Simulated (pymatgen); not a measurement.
# Diffraction lines of VPO₅

VPO₅ is monoclinic, space group Cc (No. 9). This is a computed pattern, not a measured one: kinematic X-ray intensities for Mo Kα₁ radiation (0.7093 Å) from 2° to 17°, with B factors of 0.8 to 0.9 Å² and neutral spherical atoms. Lines under 1 % of the strongest are left out.

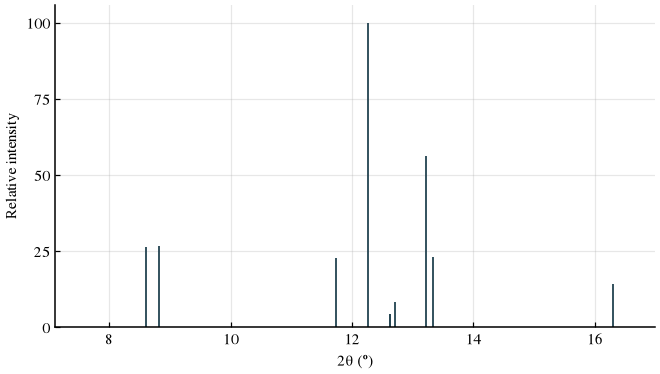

## Read from the plot

1. Where would the line at 8.61° stand with Co Kα radiation (1.79026 Å)?
2. Which spacing of lattice planes gives the strongest line?

## Answers

1. The spacing stays at 4.724 Å, so sin θ = 1.79026 / (2 × 4.724) = 0.1895 and 2θ = 21.8°.
2. d = λ / (2 sin θ) = 0.7093 / (2 × sin 6.130°) = 3.321 Å; the planes are (111).

The run (pymatgen, X-ray powder pattern, VPO5) took 2.4 s on 1 thread of Arm Neoverse N1, shared host.
